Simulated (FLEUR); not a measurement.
```
CELL_PARAMETERS angstrom
2.88559 0.00000 0.00000
0.00000 2.88559 0.00000
0.00000 0.00000 2.75216
ATOMIC_POSITIONS crystal
Cu 0.00000 0.00000 0.00000
Cu 0.50000 0.50000 0.50000
```

Space group I4/mmm; a structure from a database of computed crystals, not necessarily the ambient phase.

Computed with Kohn-Sham DFT of a periodic cell, BH, spin-orbit coupling, all-electron (FLEUR MaX-R8.1 (later development tree)).

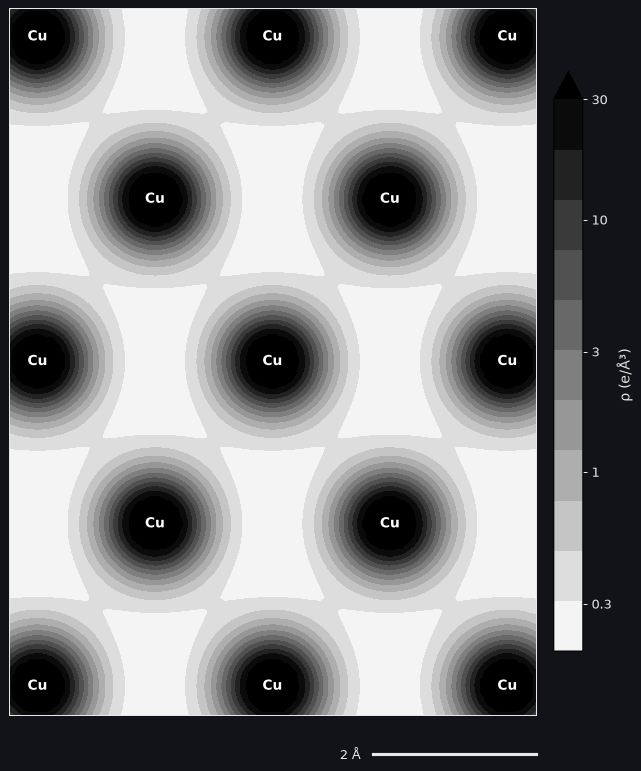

Cu. Total electron density on the (101) plane of the conventional cell.

The calculation treats all electrons.

### Interpret the plot.

Atoms in the plane: Cu.
Cu–Cu (2.46 Å): the density is about 0.31 e/Å³ at the midpoint.
Between the atoms the lowest density in this plane is 0.2 e/Å³.

Timing: the BH single point with spin-orbit coupling behind this needed 95 s of wall time on one thread of Arm Neoverse V1. The command was `inpgen -f crystal.txt -profile fastHighL; fleur_MPI`. The host was shared with other jobs.
